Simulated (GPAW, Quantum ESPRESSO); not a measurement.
The Ti L₃ edge of atom 1 in TiS2 (P-3m1), with 6 S at 2.43 Å (octahedral, site symmetry -3m), was computed in 2 ways: excited-electron core hole (neutral cell) and no core hole. Program and functional: Quantum ESPRESSO XSpectra, LDA, Lorentzian half width 0.3 eV up to 4 eV, rising linearly to 2.5 eV at 25 eV; cells of 3 and 12 atoms (the run without a hole in the smaller).

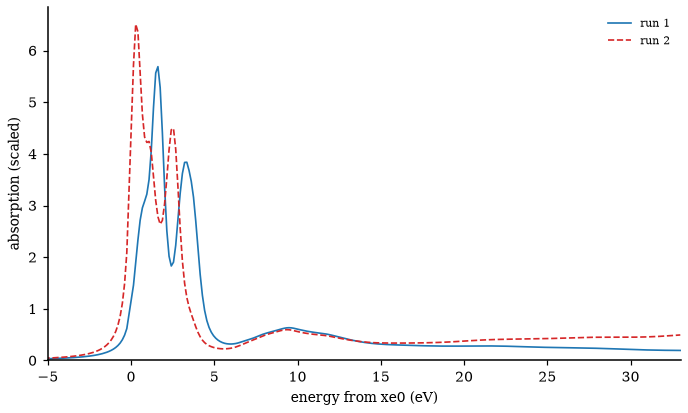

Each run is counted from its own lowest empty level or Fermi level and scaled to a mean of 1 over its first 20 eV.

The database entry behind the starting cell is an old determination (1949), so it need not match the best structure at ambient conditions.

Q: Which run is which?

Run 1: no core hole (area from −2 to 6 eV 14.9, main maxima 1.6 eV (5.69), 3.3 eV (3.84) and 9.5 eV (0.63)). Run 2: excited-electron core hole (neutral cell) (area from −2 to 6 eV 16.0, main maxima 0.3 eV (6.51), 2.5 eV (4.49) and 9.4 eV (0.60)). With each curve scaled to its own mean, the area from −2 to 6 eV with the hole is 16.0 against 14.9, and the centre of weight from −1 to 20 eV moves by -0.5 eV (first and strongest maxima below 20 eV: 1.6 eV (5.69), 3.3 eV (3.84) and 9.5 eV (0.63) without the hole, 0.3 eV (6.51), 2.5 eV (4.49) and 9.4 eV (0.60) with it); the shape changes all the same, by 69 % r.m.s.

Measured cost of this study's runs, whether or not they are used above (LDA, TiS2, cutoff 40 Ry), on shared hosts:

| program | run | atoms | k-mesh | core hole | hardware | wall time |
| --- | --- | --- | --- | --- | --- | --- |
| Quantum ESPRESSO's pw.x | SCF | 3 | 9×9×5 | – | 4 MPI ranks of Arm Neoverse V1 | 5.7 s |
| Quantum ESPRESSO's xspectra.x | a stored spectrum broadened anew | 3 | 10×10×5 | – | 1 thread of Arm Neoverse V1 | 34 s |
| Quantum ESPRESSO's pw.x | SCF | 12 | 5×5×5 | XCH | 4 MPI ranks of Arm Neoverse V1 | 2.6 min |
| Quantum ESPRESSO's xspectra.x | a stored spectrum broadened anew | 12 | 6×6×6 | XCH | 1 thread of Arm Neoverse V1 | 26 s |

Each time is that of one step. Some steps read the files of earlier runs, which need not all be listed here.

[Hosts, paths, dates, database ids (printed as entryN), source tags and the programs' standing remarks are cut or masked in the printed files.]

[Lists of maxima count a maximum above −3 eV only where it reaches 4 % of the highest in the window and stands out from its surroundings by 2 % of it (1.5 % where it reaches 55 %); shoulders and weaker maxima are passed over, and of the rest the first, up to two pre-edge ones and the few strongest are named.]

[This study's Quantum ESPRESSO runs used version 7.5.]
